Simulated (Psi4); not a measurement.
**PBE/cc-pVDZ run of SCl2O2 (sulfuryl chloride)**

Aim: the vertical ionisation energy of SCl2O2 (sulfuryl chloride) at PBE/cc-pVDZ, from 2 runs. 

The results are computed with Psi4 1.11.

16 further runs of the same task are left out: 16 that didn't finish.

**What was measured.**

From NIST CCCBDB, for the gas: dipole moment 1.81 D.

How close the calculation comes is told below.

## (1) The molecule

The species is SCl2O2 (5 atoms), meant as a singlet with charge 0. SMILES: `O=S(=O)(Cl)Cl`. Geometry: relaxed at PBE0-D4/def2-TZVP.

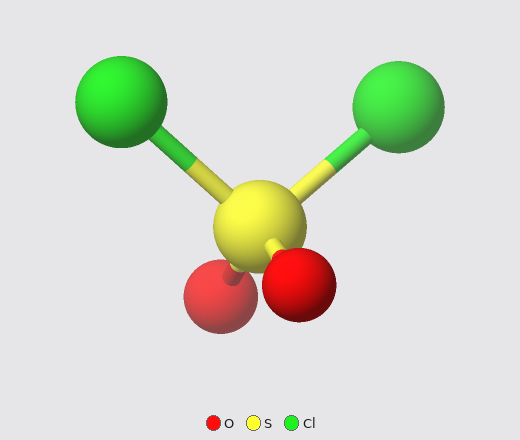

The structure, seen from a chosen angle (oxygen red, sulfur yellow, chlorine green).

## (2) Energy and gradient at PBE/cc-pVDZ

input.json reads:

```json
{
  "schema_name": "qcschema_input",
  "schema_version": 1,
  "molecule": {
    "schema_name": "qcschema_molecule",
    "schema_version": 2,
    "symbols": ["O", "S", "O", "Cl", "Cl"],
    "geometry": [1.6366918, 0.56748476, -2.35573259, -0.12944624, 0.23961727, -0.37378783, -2.61103459, 1.23531397, -0.455424, -0.3960866, -3.48692265, 0.33996173, 1.49987563, 1.44450665, 2.84517165],
    "molecular_charge": 0,
    "molecular_multiplicity": 1,
    "fix_symmetry": "c1"
  },
  "driver": "gradient",
  "model": {
    "method": "pbe",
    "basis": "cc-pVDZ"
  },
  "keywords": {
    "puream": true,
    "e_convergence": 1e-09,
    "d_convergence": 1e-08,
    "scf_type": "pk",
    "dft_radial_points": 99,
    "dft_spherical_points": 590
  }
}
```

Command:

```sh
$ psi4 --qcschema input.json -n 1 --memory 1600MB
```

stdout:

```text
[...]
  Running in c1 symmetry.
[...]
  Nuclear repulsion =  404.866141887873937
[...]
  Multiplicity = 1
[...]
  Nalpha       = 33
  Nbeta        = 33
[...]
    Number of basis functions: 82
[...]
   @RKS iter   1: -1467.96138659881308    8.82107e-01   1.12734e-02 DIIS/ADIIS
[...]
   @RKS iter  13: -1468.28628952207146   -1.36424e-12   2.68961e-09 DIIS
[...]
    Orbital Energies [Eh]
    ---------------------
    Doubly Occupied:
       1A   -100.718812     2A   -100.718799     3A    -88.342497
       4A    -18.818245     5A    -18.818218     6A     -9.222390
       7A     -9.222340     8A     -7.930071     9A     -7.047605
      10A     -7.047591    11A     -7.035532    12A     -7.035518
      13A     -7.035017    14A     -7.035003    15A     -5.951077
      16A     -5.950933    17A     -5.950419    18A     -1.104210
      19A     -0.996337    20A     -0.840800    21A     -0.805736
      22A     -0.602894    23A     -0.516913    24A     -0.486935
      25A     -0.458011    26A     -0.360938    27A     -0.358832
      28A     -0.355790    29A     -0.348455    30A     -0.339346
      31A     -0.304008    32A     -0.299110    33A     -0.294877
[...]
  @RKS Final Energy: -1468.28628952207146
   => Energetics <=
    Nuclear Repulsion Energy =            404.8661418878739369
    One-Electron Energy =               -2831.6011424501134570
    Two-Electron Energy =                1057.2877083225953356
    DFT Exchange-Correlation Energy =     -98.8389972824274565
    Empirical Dispersion Energy =           0.0000000000000000
    VV10 Nonlocal Energy =                  0.0000000000000000
    Total Energy =                      -1468.2862895220714563
[...]
 Multipole Moments:
 ------------------------------------------------------------------------------------
     Multipole            Electronic (a.u.)      Nuclear  (a.u.)        Total (a.u.)
 ------------------------------------------------------------------------------------
 L = 1.  Multiply by 2.5417464519 to convert [e a0] to [Debye]
 Dipole X            :          0.5361289           -0.4051014            0.1310274
 Dipole Y            :         -0.9918571            0.7495985           -0.2422586
 Dipole Z            :          1.5463385           -1.1689849            0.3773535
 Magnitude           :                                                    0.4671756
[...]
  -Total Gradient:
     Atom            X                  Y                   Z
    ------   -----------------  -----------------  -----------------
       1       -0.056136153531    -0.009174229975     0.060550024878
       2       -0.009489581812     0.017874816253    -0.028037655271
       3        0.077179116779    -0.030078908307     0.000806969041
       4        0.002264809176     0.031607627324    -0.006037981702
       5       -0.013819787876    -0.010226359931    -0.027286037518
[...]
```

The result, in JSON:

```text
{
 "driver": "gradient",
 "model": {
  "method": "pbe",
  "basis": "cc-pVDZ"
 },
 "success": true,
 "return_result": [-0.056136153531133715, -0.009174229974562478, 0.0605500248784937, -0.00948958181233285, 0.01787481625265197, -0.028037655270785278, 0.07717911677946954, -0.030078908306514635, 0.0008069690413089851, 0.0022648091757699346, 0.03160762732441372, -0.0060379817018581874, -0.013819787875812756, -0.010226359931283208, -0.027286037518471112],
 "properties": {
  "calcinfo_nbasis": 82,
  "calcinfo_nmo": 82,
  "calcinfo_nalpha": 33,
  "calcinfo_nbeta": 33,
  "calcinfo_natom": 5,
  "nuclear_repulsion_energy": 404.86614188787394,
  "return_energy": -1468.2862895220715,
  "return_gradient": [-0.056136153531133715, -0.009174229974562478, 0.0605500248784937, -0.00948958181233285, 0.01787481625265197, -0.028037655270785278, 0.07717911677946954, -0.030078908306514635, 0.0008069690413089851, 0.0022648091757699346, 0.03160762732441372, -0.0060379817018581874, -0.013819787875812756, -0.010226359931283208, -0.027286037518471112],
  "scf_one_electron_energy": -2831.6011424501135,
  "scf_two_electron_energy": 1057.2877083225953,
  "scf_xc_energy": -98.83899728242746,
  "scf_dipole_moment": [0.13102744806442201, -0.24225856690411351, 0.3773535158260626],
  "scf_total_energy": -1468.2862895220715,
  "scf_total_gradient": [-0.056136153531133715, -0.009174229974562478, 0.0605500248784937, -0.00948958181233285, 0.01787481625265197, -0.028037655270785278, 0.07717911677946954, -0.030078908306514635, 0.0008069690413089851, 0.0022648091757699346, 0.03160762732441372, -0.0060379817018581874, -0.013819787875812756, -0.010226359931283208, -0.027286037518471112],
  "scf_iterations": 13
 }
}
```

It took 88 s on 1 thread of Intel Xeon Platinum 8259CL at 2.50GHz (Skylake/Cascade Lake), shared host; peak memory 0.96 GiB.

## (3) The doublet cation

job.json reads:

```json
{
 "schema_name": "qcschema_input",
 "schema_version": 1,
 "molecule": {
  "schema_name": "qcschema_molecule",
  "schema_version": 2,
  "symbols": ["O", "S", "O", "Cl", "Cl"],
  "geometry": [1.6366918, 0.56748476, -2.35573259, -0.12944624, 0.23961727, -0.37378783, -2.61103459, 1.23531397, -0.455424, -0.3960866, -3.48692265, 0.33996173, 1.49987563, 1.44450665, 2.84517165],
  "molecular_charge": 1,
  "molecular_multiplicity": 2,
  "fix_symmetry": "c1",
  "fix_com": true,
  "fix_orientation": true
 },
 "driver": "gradient",
 "model": {
  "method": "pbe",
  "basis": "cc-pVDZ"
 },
 "keywords": {
  "reference": "uks",
  "puream": true,
  "e_convergence": 1e-09,
  "d_convergence": 1e-08,
  "scf_type": "pk",
  "dft_radial_points": 99,
  "dft_spherical_points": 590,
  "maxiter": 200,
  "scf_properties": ["LOWDIN_CHARGES", "WIBERG_LOWDIN_INDICES", "QUADRUPOLE"]
 }
}
```

Command:

```sh
$ psi4 --qcschema job.json -n 1 --memory 1600MB
```

stdout:

```text
[...]
  Running in c1 symmetry.
[...]
  Nuclear repulsion =  404.866141887874051
[...]
  Multiplicity = 2
[...]
  Nalpha       = 33
  Nbeta        = 32
[...]
    Number of basis functions: 82
[...]
   @UKS iter   1: -1467.47571712217109    1.36778e+00   1.17271e-02 DIIS/ADIIS
[...]
   @UKS iter  24: -1467.87017713954697   -3.86535e-12   4.89484e-09 DIIS
[...]
   @S^2 Observed:                7.527521716E-01
[...]
  @UKS Final Energy: -1467.87017713954697
   => Energetics <=
    Nuclear Repulsion Energy =            404.8661418878740506
    One-Electron Energy =               -2814.8536183241103572
    Two-Electron Energy =                1040.5530839848497635
    DFT Exchange-Correlation Energy =     -98.4357846881604956
    Empirical Dispersion Energy =           0.0000000000000000
    VV10 Nonlocal Energy =                  0.0000000000000000
    Total Energy =                      -1467.8701771395469677
[...]
 Multipole Moments:
 ------------------------------------------------------------------------------------
     Multipole            Electronic (a.u.)      Nuclear  (a.u.)        Total (a.u.)
 ------------------------------------------------------------------------------------
 L = 1.  Multiply by 2.5417464519 to convert [e a0] to [Debye]
 Dipole X            :         -8.6222546            8.8985313            0.2762768
 Dipole Y            :         15.9536512          -16.4648058           -0.5111547
 Dipole Z            :        -24.8802728           25.6774095            0.7971367
 Magnitude           :                                                    0.9864253
 L = 2.  Multiply by 1.3450342976 to convert [e a0^2] to [Debye ang]
 Quadrupole XX       :       -148.8927056          117.1488902          -31.7438154
 Quadrupole XY       :        -40.0752199           41.4414825            1.3662626
[...]
  -Total Gradient:
     Atom            X                  Y                   Z
    ------   -----------------  -----------------  -----------------
       1       -0.059848879077    -0.015247577333     0.075312851765
       2       -0.022952941563     0.042713712356    -0.066713234199
       3        0.088796925513    -0.038571622673     0.008717071232
       4        0.003142635897     0.021529514008    -0.000545020489
       5       -0.009139263438    -0.010421220231    -0.016776130821
[...]
```

The result, in JSON:

```text
{
 "driver": "gradient",
 "model": {
  "method": "pbe",
  "basis": "cc-pVDZ"
 },
 "success": true,
 "return_result": [-0.05984887907650793, -0.015247577332865053, 0.07531285176456837, -0.02295294156250388, 0.04271371235576077, -0.06671323419894884, 0.08879692551272322, -0.038571622673255535, 0.008717071231554848, 0.0031426358965710617, 0.021529514008164746, -0.0005450204888678492, -0.009139263438032619, -0.010421220230792491, -0.016776130820571777],
 "properties": {
  "calcinfo_nbasis": 82,
  "calcinfo_nmo": 82,
  "calcinfo_nalpha": 33,
  "calcinfo_nbeta": 32,
  "calcinfo_natom": 5,
  "nuclear_repulsion_energy": 404.86614188787405,
  "return_energy": -1467.870177139547,
  "return_gradient": [-0.05984887907650793, -0.015247577332865053, 0.07531285176456837, -0.02295294156250388, 0.04271371235576077, -0.06671323419894884, 0.08879692551272322, -0.038571622673255535, 0.008717071231554848, 0.0031426358965710617, 0.021529514008164746, -0.0005450204888678492, -0.009139263438032619, -0.010421220230792491, -0.016776130820571777],
  "scf_one_electron_energy": -2814.8536183241104,
  "scf_two_electron_energy": 1040.5530839848498,
  "scf_xc_energy": -98.4357846881605,
  "scf_dipole_moment": [0.27627676869176554, -0.511154653918231, 0.7971366566652485],
  "scf_total_energy": -1467.870177139547,
  "scf_total_gradient": [-0.05984887907650793, -0.015247577332865053, 0.07531285176456837, -0.02295294156250388, 0.04271371235576077, -0.06671323419894884, 0.08879692551272322, -0.038571622673255535, 0.008717071231554848, 0.0031426358965710617, 0.021529514008164746, -0.0005450204888678492, -0.009139263438032619, -0.010421220230792491, -0.016776130820571777],
  "scf_iterations": 24
 }
}
```

Wall time 1.8 min (1 thread of Intel Xeon Platinum 8259CL at 2.50GHz (Skylake/Cascade Lake), shared host); peak memory 0.96 GiB.

## (4) Results

At PBE/cc-pVDZ:

```
                                          quantity           value
                      singlet SCl2O2: total energy  -1468.28629 Eh
                     singlet SCl2O2: dipole moment          1.19 D
                       singlet SCl2O2: HOMO energy        -8.02 eV
                       singlet SCl2O2: LUMO energy        -3.70 eV
                     singlet SCl2O2: HOMO–LUMO gap         4.32 eV
          singlet SCl2O2: largest force on an atom      4.272 eV/Å
                      doublet cation: total energy  -1467.87018 Eh
doublet cation: HOMO energy (highest over α and β)       -14.63 eV
 doublet cation: LUMO energy (lowest over α and β)       -14.60 eV
                              doublet cation: ⟨S²⟩           0.753
          doublet cation: largest force on an atom      5.008 eV/Å
vertical ionisation energy (to the doublet cation)       11.323 eV
```

Removing an electron at fixed nuclei costs 11.32 eV (261 kcal/mol). The largest force (singlet SCl2O2) is 4.27 eV/Å: the shape isn't a stationary point for this species at this level. −ε(HOMO) before ionisation, 8.02 eV, is 3.30 eV below this ionisation energy. At PBE/cc-pVDZ: Experiment gives 1.81 D for the dipole moment (NIST CCCBDB), so the computed value is 0.62 D (34 %) too low.
